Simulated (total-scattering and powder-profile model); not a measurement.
# Li₂MgMn₃O₈ on a powder diffractometer, simulated

Li₂MgMn₃O₈ in the cubic space group P4₃32; a = 8.330 Å (computed by DFT). The scan is simulated, not measured: kinematic lines for Cu Kα₁ and Kα₂ radiation, an instrument's peak width, crystallites of 200 nm, a background and counting noise; each point is the mean of six steps.

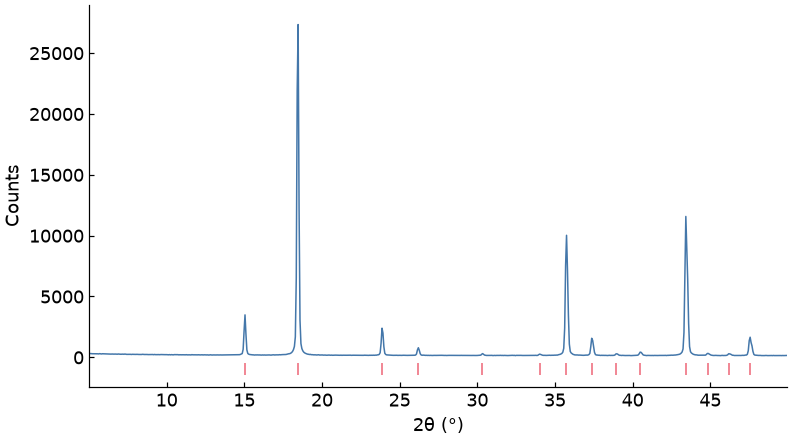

The ticks mark the lines that reach 0.4 % of the strongest; all seven that reach 3 % of the strongest form maxima of their own. The highest peak, at 18.45°, is (111) with d = 4.809 Å. Kα₂ sets a second peak of half the height beside each line, 0.13° higher for (331) at 47.5°, where a line is 0.13° wide.
